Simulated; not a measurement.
# Angle-resolved view of the (110) face of bcc Rb (4-atom slab), part 2 of 2

How far below the vacuum do the levels of the (110) face of bcc Rb (4-atom slab) lie, and where along the normal do they sit?

DFT, PBEsol, plane-wave PAW, default files, scalar-relativistic.

So far: The structure; Relaxation.

## Step 3: Layer-resolved bands, DOS and potential

The main run: bands along the zone's path, each state's share in the top and middle regions, the DOS and the planar potential.

Input file input.yaml:

```yaml
crystal:
  lattice:
    - [4.8540723882, 0.0, 0.0]
    - [-6.4720965176, 4.5764633361, 0.0]
    - [0.0, 0.0, 27.8900005257]
  atoms:
    - { symbol: Rb, position: [0.0, 0.0, 0.713158844] }
    - { symbol: Rb, position: [0.0, 0.5, 0.571052948] }
    - { symbol: Rb, position: [0.0, 0.0, 0.428947052] }
    - { symbol: Rb, position: [0.0, 0.5, 0.286841156] }
kpoints:
  mp_grid: { grid: [14, 14, 1] }
scf:
  occupations: { method: fermi_dirac, width: 0.05 }
  n_extra_bands: 18
hamiltonian:
  xc: pbesol
  pseudopotentials: { kind: paw }
output:
  forces: true
  write_potential: true
  volumetric_format: []
  efg: { contact_densities: true }
  dos:
    projected: true
    de: 0.05
    e_range: [-30, 12]
    method: { smearing: { sigma: 0.15, scheme: gaussian } }
  eigenstates:
    kpoints:
      - [0.5, 0.0, 0.0]
      - [0.45833333, 0.0, 0.0]
      - [0.41666667, 0.0, 0.0]
      - [0.375, 0.0, 0.0]
      - [0.33333333, 0.0, 0.0]
      - [0.29166667, 0.0, 0.0]
      # [... 32 more points ...]
      - [0.05, 0.05, 0.0]
      - [0.025, 0.025, 0.0]
    e_range: [-8.0, 4.0]
    unfold:
      supercell_matrix: [[1, 0, 0], [0, 1, 0], [0, 0, 1]]
      layers:
        axis: 3
        edges: [0.143421, 0.357894, 0.428947, 0.571053, 0.642106, 0.856579]
```

Started as:

```
> dft run input.yaml --threads 4 --pin off --max-ram 10240MiB --backend cpu --events-out ev --progress --plain --runs-dir out
```

Numbers of over 12 decimals in the logs are rounded to 6 here.

Log:

```text
[...]
Rb: output.efg is read without spin–orbit coupling, which moves field gradients at and beside such atoms by some per cent and up to a factor of two; PAW files take it under magnetization.noncollinear and magnetization.spin_orbit
[...]
Crystal: 4 atoms, lattice volume = 619.562 Å³
Basis set: ecut = 420 eV, 12101 PW (Γ), exchange–correlation on 72×108×384 points (8 copies of the dense FFT grid, shifted against one another)
Bands: 36, of which v1, the nominal top of the filled ones, is band 18 counted from 1 (17 counted from 0)
Symmetry: 8 space group operations
[...]
k-points: 57 of 196
[...]
SCF iter   1: F=—  HF=-12867.726899 eV  |F-HF|=—  |Δ(HF+E_count)|=         —  Δρ=7.03e-4  dr2=8.73e-2  ethr=1.77e-3  ⟨swp⟩=9.6  Hψ=12570  notcnv=0  defer=153
[...]
SCF iter   7: F=-12867.723709 eV  HF=-12867.723709 eV  |F-HF|=3.35e-8  |Δ(HF+E_count)|=   2.76e-8  Δρ=1.82e-6  dr2=4.05e-8  ethr=2.78e-10  ⟨swp⟩=20.0  Hψ=18428  notcnv=0
SCF 1 converged in 7 iterations: F = -12867.723709 eV  dr2 = 4.05e-8
[...]
NSCF: frozen V_eff on 40 k-points
[...]
SCF converged after 7 iterations
Free energy (F): -12867.723709 eV
[...]
Internal energy: -12867.692397 eV  (E = F + TS)
E sigma→0 (E₀):  -12867.708053 eV
Entropy (-TS):   -0.031312 eV (-7.828 meV/atom)
Fermi energy:    0.215664 eV
[...]
--- Forces (eV/Å), atoms counted from 1 ---
  atom   1  Rb     0.00000000    -0.00000000    -0.01376489
  atom   2  Rb    -0.00000000     0.00000000     0.00656955
  atom   3  Rb     0.00000000     0.00000000    -0.00656955
  atom   4  Rb    -0.00000000     0.00000000     0.01376489
  max |Σ_I F_I| component: 1.73e-18 eV/Å
--- PAW observables at the nuclei: V_zz in 10²¹ V/m², potentials from the cell's mean, atoms counted from 1 ---
  atom   1  Rb V_zz =    +1.188456   η = 0.2402   by run symmetry: allowed
            electrostatic potential = -5296.577362 V   contact ρ = 361354.808307 e/Å³
  atom   2  Rb V_zz =    -0.231117   η = 0.1749   by run symmetry: allowed
            electrostatic potential = -5296.786238 V   contact ρ = 361353.954469 e/Å³
  atom   3  Rb V_zz =    -0.231117   η = 0.1749   by run symmetry: allowed
            electrostatic potential = -5296.786238 V   contact ρ = 361353.954469 e/Å³
  atom   4  Rb V_zz =    +1.188456   η = 0.2402   by run symmetry: allowed
            electrostatic potential = -5296.577362 V   contact ρ = 361354.808307 e/Å³
--- Band table (eV; the first three rows and the last of 57) ---
  k-point 0: bands = [... 14 lower, -12.6471, -12.6470, -1.6759, -1.3299, -0.7613, -0.0690, 0.9335, 1.3314, ... 14 higher]
  k-point 1: bands = [... 14 lower, -12.6492, -12.6489, -1.6296, -1.2848, -0.7173, -0.0250, 0.9549, 1.3627, ... 14 higher]
  k-point 2: bands = [... 14 lower, -12.6536, -12.6513, -1.4924, -1.1513, -0.5874, 0.1041, 1.0185, 1.4541, ... 14 higher]
  k-point 56: bands = [... 14 lower, -12.6934, -12.6610, 0.5809, 0.9278, 1.0551, 1.1479, 1.3353, 1.3442, ... 14 higher]
```

Wall time 19 s (4 threads of Intel Xeon Platinum 8488C (Sapphire Rapids), shared host); peak memory 1.6 GiB; 74 s of CPU time.

Reading the cycles: dr2 is the Hartree energy of the density residual (eV), the measure of convergence; HF is the Harris–Foulkes estimate of the energy, which meets the free energy F at convergence.

Numbers from this step:

* free energy: -12867.7237 eV
* energy at zero smearing: -12867.7081 eV
* smearing term TS: 0.03131 eV
* Fermi energy: 0.2157 eV
* zero of energy: Fermi level
* share of occupied states in no projected shell: 0.0032 of the occupied states in the window
* DOS at the Fermi level: 3.807 states/eV/cell
* work function, upper face: 2.284 eV
* work function, lower face: 2.284 eV

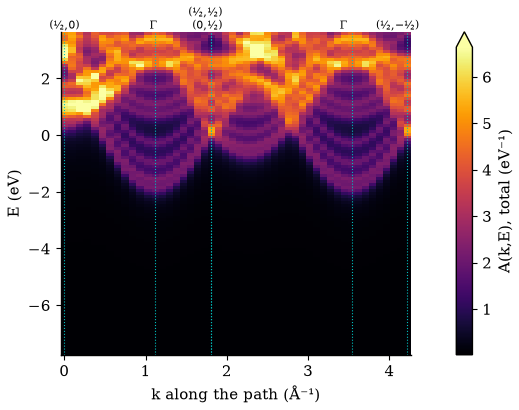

A(k,E), total over k along the path and E. Zero: Fermi level.

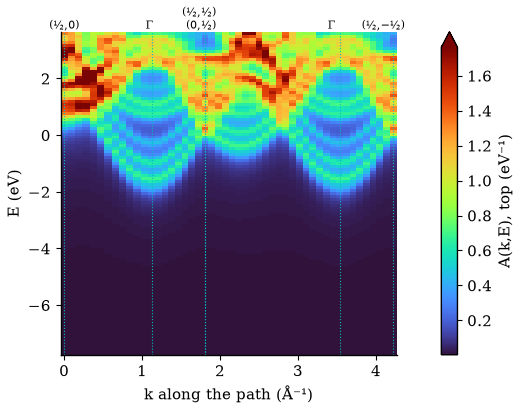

A(k,E), top over k along the path and E. Zero: Fermi level.

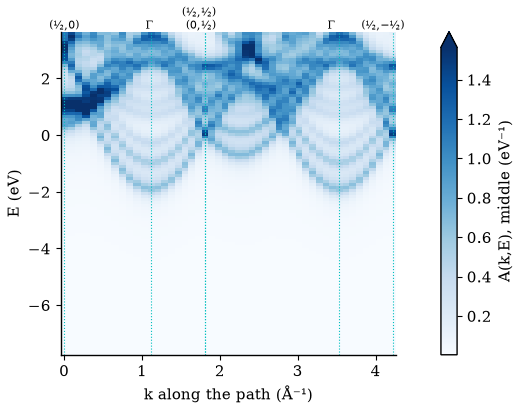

A(k,E), middle over k along the path and E. Zero: Fermi level.

Peaks of A(k,E) at the labelled points: for each region the eleven nearest the zero at most, each over 6 % of that point's highest, and the highest may be left out; weight and spread sum the levels within three half widths or 0.3 eV, so near peaks share levels. Peaks of the spectral function, the first 40 of 84 rows:

| point | weight on | E (eV) | A (1/eV) | weight near the peak | rms spread of levels (eV) |
| --- | --- | --- | --- | --- | --- |
| (½,0) | total | 1.1 | 6.481 | 6 | 0.19 |
| (½,0) | total | 1.76 | 4.36 | 3 | 0.234 |
| (½,0) | total | 2.9 | 7.273 | 7 | 0.21 |
| (½,0) | top | 1.1 | 1.551 | 1.402 | 0.191 |
| (½,0) | top | 1.76 | 1.729 | 1.064 | 0.173 |
| (½,0) | top | 2.88 | 2.026 | 1.791 | 0.198 |
| (½,0) | middle | 0.4 | 0.871 | 0.902 | 0.235 |
| (½,0) | middle | 1.14 | 1.891 | 1.603 | 0.17 |
| (½,0) | middle | 2.7 | 1.383 | 1.686 | 0.233 |
| (½,0) | middle | 3.16 | 1.735 | 2.284 | 0.362 |
| (½,0) | middle | 3.54 | 1.179 | 1.602 | 0.262 |
| Γ | total | -1.86 | 2.16 | 2 | 0.173 |
| Γ | total | -1.56 | 2.268 | 3 | 0.377 |
| Γ | total | -0.98 | 2.044 | 2 | 0.284 |
| Γ | total | -0.28 | 1.939 | 1 | 0 |
| Γ | total | 0.74 | 2.212 | 2 | 0.199 |
| Γ | total | 1.1 | 2.328 | 3 | 0.399 |
| Γ | total | 1.7 | 2.302 | 2 | 0.287 |
| Γ | total | 2.48 | 4.76 | 4 | 0.17 |
| Γ | total | 3.4 | 5.487 | 6 | 0.315 |
| Γ | top | -1.54 | 0.689 | 0.823 | 0.353 |
| Γ | top | -0.98 | 0.636 | 0.67 | 0.284 |
| Γ | top | -0.28 | 0.454 | 0.222 | 0 |
| Γ | top | 0.74 | 0.665 | 0.641 | 0.199 |
| Γ | top | 1.1 | 0.713 | 0.827 | 0.364 |
| Γ | top | 1.68 | 0.469 | 0.517 | 0.275 |
| Γ | top | 2.8 | 1.135 | 1.415 | 0.321 |
| Γ | top | 3.22 | 1.091 | 1.37 | 0.296 |
| Γ | middle | -1.88 | 0.658 | 0.429 | 0.111 |
| Γ | middle | -0.98 | 0.554 | 0.351 | 0.199 |
| Γ | middle | -0.28 | 0.399 | 0.204 | 0 |
| Γ | middle | 0.74 | 0.34 | 0.281 | 0.198 |
| Γ | middle | 1.1 | 0.326 | 0.418 | 0.405 |
| Γ | middle | 1.7 | 0.338 | 0.266 | 0.287 |
| Γ | middle | 2.64 | 0.944 | 0.909 | 0.275 |
| Γ | middle | 3.48 | 1.339 | 1.337 | 0.238 |
| (0,½) | total | 0.2 | 5.399 | 4 | 0.105 |
| (0,½) | total | 0.92 | 4.355 | 4 | 0.24 |
| (0,½) | total | 1.4 | 4.643 | 6 | 0.364 |
| (0,½) | total | 1.8 | 4.547 | 4 | 0.205 |

The DOS has structure finer than the step of the table below, so its rows give means over 2.5 eV, whole bins alone (the curve runs from -30.0 to 3.33 eV). Peaks (eV: height): total -28.88: 18.7, -12.97: 56.5, 2.73: 11.5; Rb 4p -12.97: 56.3; Rb 5s 0.33: 3.71; Rb 5p* 1.32: 8.29, 1.82: 8.70, 2.73: 11.2; Rb 4s -28.88: 18.6.

* holds the states left over by the projection beside any projected weight of its own. Table of DOS by E, zero at the Fermi level; means over each step; values in states/eV/cell:

| E (eV) | total | Rb 4p | Rb 5s | Rb 5p* | Rb 4s |
| --- | --- | --- | --- | --- | --- |
| -27.5 | 0.507 | 0 | 0.00231 | 0 | 0.505 |
| -25.0 | 0 | 0 | 0 | 0 | 0 |
| -22.5 | 0 | 0 | 0 | 0 | 0 |
| -20.0 | 0 | 0 | 0 | 0 | 0 |
| -17.5 | 0 | 0 | 0 | 0 | 0 |
| -15.0 | 0 | 0 | 0 | 0 | 0 |
| -12.5 | 9.60 | 9.57 | 0.0254 | 0 | 0 |
| -10.0 | 0 | 0 | 0 | 0 | 0 |
| -7.5 | 0 | 0 | 0 | 0 | 0 |
| -5.0 | 0 | 0 | 0 | 0 | 0 |
| -2.5 | 0.288 | 0 | 0.284 | 0.00395 | 0 |
| 0.0 | 3.99 | 0 | 2.43 | 1.57 | 0 |

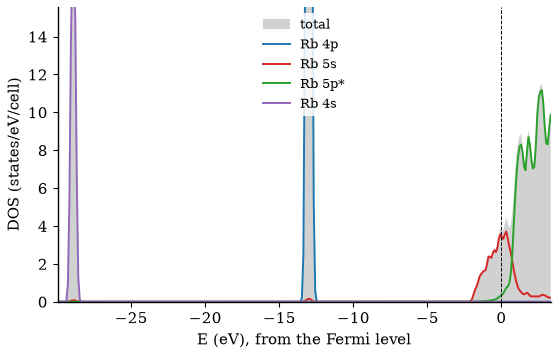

DOS, plotted against E. The peaks of deep states run off the scale.

This run's widths, added to any smearing of the DOS itself: Gaussian 0.3 eV, Lorentzian 0.1 eV plus 0.03 an eV of depth. Intensity against binding energy, zero at the Fermi level; values in % of the maximum within 13 eV:

| binding energy (eV) | 21.2 eV | 100 eV | 1486.7 eV | 9251.7 eV |
| --- | --- | --- | --- | --- |
| 0.0 | 63.6 | 1.12 | 0.545 | 1.44 |
| 2.5 | 1.40 | 0.119 | 0.0985 | 0.138 |
| 5.0 | 0.156 | 0.156 | 0.146 | 0.170 |
| 7.5 | 0.0600 | 0.308 | 0.296 | 0.324 |
| 10.0 | 0.0316 | 0.977 | 0.963 | 0.998 |
| 12.5 | - | 33.0 | 35.3 | 35.5 |
| 15.0 | - | 2.34 | 2.22 | 2.27 |
| 17.5 | - | 0.519 | 0.475 | 0.570 |
| 20.0 | - | 0.314 | 0.259 | 0.417 |
| 22.5 | - | 0.356 | 0.258 | 0.563 |
| 25.0 | - | 0.750 | 0.495 | 1.31 |
| 27.5 | - | 4.91 | 3.18 | 9.10 |

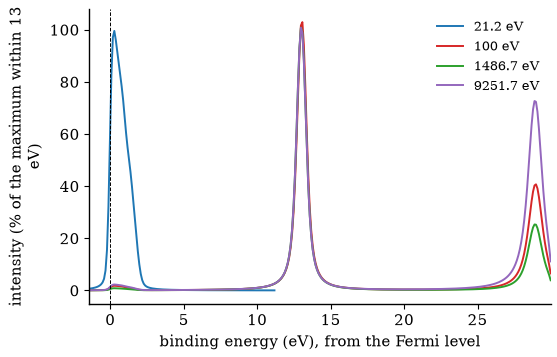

Intensity against binding energy.

Maxima picked by a test of local sharpness, so broad peaks and shoulders can be missing; peaks within 0.45 eV of a curve's cut are left out. Valence peaks, by row:

| photon energy (eV) | binding energy (eV) | height (% of the maximum within 13 eV) | main shell | its share (%) |
| --- | --- | --- | --- | --- |
| 21.2 | 0.25 | 100 | Rb 5s | 86.06 |
| 100 | 28.95 | 40.85 | Rb 4s | 99.89 |
| 100 | 13.05 | 103.9 | Rb 4p | 99.92 |
| 1487 | 28.9 | 25.44 | Rb 4s | 99.85 |
| 1487 | 13 | 101.7 | Rb 4p | 99.96 |
| 9252 | 28.9 | 73.04 | Rb 4s | 99.93 |
| 9252 | 13 | 101.5 | Rb 4p | 99.88 |

The planar mean, electrostatic potential oscillates, so the rows of the table below give means over windows of 2.5 Å about each position, cut where the curve ends. Its maxima inside the range that stand out by 2 % of the span (Å: eV): 10.0: 1.88, 13.9: 1.87, 17.9: 1.88. Its minima: 8.0: -8.95, 11.9: -8.79, 16.0: -8.79, 19.9: -8.95.

From the Fermi level. The planar mean, electrostatic potential by z; means over each step:

| z (Å) | planar mean, electrostatic potential (eV) |
| --- | --- |
| 0.0 | 2.28 |
| 2.5 | 2.28 |
| 5.0 | 2.07 |
| 7.5 | -3.17 |
| 10.0 | 0.987 |
| 12.5 | -2.92 |
| 15.0 | -2.03 |
| 17.5 | 0.393 |
| 20.0 | -3.38 |
| 22.5 | 1.92 |
| 25.0 | 2.28 |
| 27.5 | 2.28 |

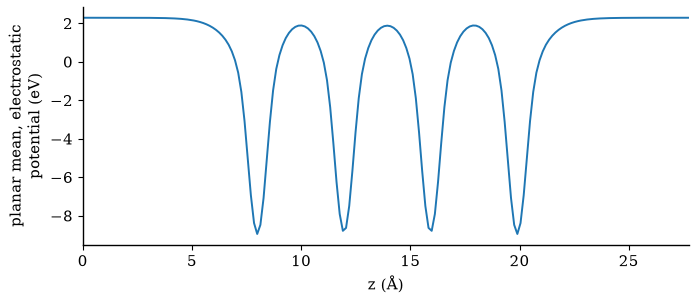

Planar mean, electrostatic potential, plotted against z.

Recipe: projected DOS times atomic cross section and asymmetry factor (unpolarised light, 54.7° from the beam), occupied states only, Fermi edge at 300 K, a Lorentzian width of 0.1 eV growing by 0.03 eV per eV of binding energy, and a resolution of 0.3 eV. Each atom is damped by exp[−depth/(λ cos θ)], θ = 30° from the normal, λ from the universal curve. Curves are cut 10 eV under the photon energy, above any shell that the free atom's threshold puts out of reach, or at the lower edge of the window: 11.2 eV at 21.2 eV, 30 eV at 100 eV, 30 eV at 1486.7 eV and 30 eV at 9251.7 eV. A star in tables and legends marks shells that hold the states left over by the projection (0.3 % of the filled ones), a stand-in for orbitals that the files don't project on. Matrix elements of the solid and inelastic losses aren't modelled, nor non-dipole terms, which matter above 3 keV.

How the area divides among the shells (%):

| shell | 21.2 eV | 100 eV | 1486.7 eV | 9251.7 eV |
| --- | --- | --- | --- | --- |
| Rb 4s | 0.0 | 34.7 | 25.6 | 49.2 |
| Rb 5s | 90.4 | 1.5 | 0.8 | 1.5 |
| Rb 4p | 0.0 | 63.8 | 73.6 | 49.3 |
| Rb 5p* | 9.6 | 0.0 | 0.0 | 0.0 |

Cross sections used, in Mb an electron:

| shell | 21.2 eV | 100 eV | 1486.7 eV | 9251.7 eV |
| --- | --- | --- | --- | --- |
| Rb 4s | - | 0.089 | 0.0017 | 4.1e-5 |
| Rb 5s | 0.019 | 0.0065 | 9.0e-5 | 2.1e-6 |
| Rb 4p | - | 0.047 | 0.0014 | 1.2e-5 |
| Rb 5p* | 0.049 | 0.0016 | 3.9e-5 | 3.3e-7 |

Regions along c: top from 17.9 to 23.9 Å, middle from 12.0 to 15.9 Å.

States with weight above 0.08 nearest the zero at (½,0) of the zone, within the window kept, -1.9 to 3.6 eV (levels that the program groups as degenerate share a row):

| E (eV) | weight, total | weight, top | weight, middle |
| --- | --- | --- | --- |
| 0.36 | 1.00 | 0.15 | 0.38 |
| 0.71 | 1.00 | 0.35 | 0.07 |
| 0.84 | 1.00 | 0.14 | 0.40 |
| 0.93 | 1.00 | 0.27 | 0.06 |
| 1.12 | 1.00 | 0.15 | 0.52 |
| 1.13 | 1.00 | 0.34 | 0.21 |
| 1.27 | 1.00 | 0.15 | 0.35 |
| 1.76 | 1.00 | 0.46 | 0.01 |
| 1.77 | 1.00 | 0.46 | 0.02 |
| 2.61 | 1.00 | 0.30 | 0.18 |

States with weight above 0.08 nearest the zero at Γ of the zone, within the window kept, -1.9 to 3.6 eV (levels that the program groups as degenerate share a row):

| E (eV) | weight, total | weight, top | weight, middle |
| --- | --- | --- | --- |
| -1.89 | 1.00 | 0.15 | 0.38 |
| -1.55 | 1.00 | 0.34 | 0.05 |
| -0.98 | 1.00 | 0.32 | 0.30 |
| -0.28 | 1.00 | 0.22 | 0.20 |
| 0.72 | 1.00 | 0.31 | 0.15 |
| 1.12 | 1.00 | 0.33 | 0.13 |
| 1.69 | 1.00 | 0.19 | 0.14 |
| 2.39 | 1.00 | 0.12 | 0.06 |
| 2.45 | 1.00 | 0.20 | 0.21 |
| 2.65 | 1.00 | 0.18 | 0.33 |

States with weight above 0.08 nearest the zero at (0,½) of the zone, within the window kept, -1.9 to 3.6 eV (levels that the program groups as degenerate share a row):

| E (eV) | weight, total | weight, top | weight, middle |
| --- | --- | --- | --- |
| 0.06 | 2.00 | 0.27 | 0.84 |
| 0.27 | 2.00 | 0.65 | 0.12 |
| 0.92 | 2.00 | 0.63 | 0.60 |
| 1.40 | 2.00 | 0.64 | 0.29 |
| 1.81 | 2.00 | 0.57 | 0.30 |
| 2.42 | 2.00 | 0.28 | 0.78 |
| 2.71 | 2.00 | 0.80 | 0.06 |

States with weight above 0.08 nearest the zero at (½,½) of the zone, within the window kept, -1.9 to 3.6 eV (levels that the program groups as degenerate share a row):

| E (eV) | weight, total | weight, top | weight, middle |
| --- | --- | --- | --- |
| 0.06 | 2.00 | 0.27 | 0.84 |
| 0.27 | 2.00 | 0.65 | 0.12 |
| 0.92 | 2.00 | 0.63 | 0.60 |
| 1.40 | 2.00 | 0.64 | 0.29 |
| 1.81 | 2.00 | 0.57 | 0.30 |
| 2.42 | 2.00 | 0.28 | 0.78 |
| 2.71 | 2.00 | 0.80 | 0.06 |

The largest force component on a free atom is 0.014 eV/Å, so the atoms are at rest for these settings too. At the Fermi level the DOS is 3.81 states/eV a cell, and on the broadened curves Rb 5s holds 91 % of the total there.

## Step 4: Summary of results

```
work function : 2.28 eV
```

In words: The Fermi level of the (110) face of bcc Rb (4-atom slab) lies 2.28 eV below the vacuum. At 21.2 eV the valence spectrum has its highest listed peak within 10.8 eV at 0.2 eV (Rb 5s). The shell named is the one with most of the intensity, cross sections included, not always the one with most states there. In the main run, from 1486.7 eV towards hard X-rays the Rb 4s share grows by 24 points, as its cross section falls more slowly with photon energy than those of the shells it gains on. Small or evenly spaced maxima in the DOS and spectra can be ripples of the k-mesh or the slab's few quantum-well levels. The slab's own atoms span 11.9 Å, so bulk bands appear as a few quantum-well levels, and states of the two faces can mix.

[Logs are printed without paths, hosts, clocks, repeated set-up lines and the standing remarks that a program may print on its own settings, such as how far it seeks lower states.]

[Hosts, paths, dates, database ids (printed as entryN), source tags and the programs' standing remarks are cut or masked in the printed files.]

[Maps of the electrostatic potential energy from the program leave out the sawtooth potential of an applied field or a dipole correction, so their vacuum need not be flat; work functions include it.]
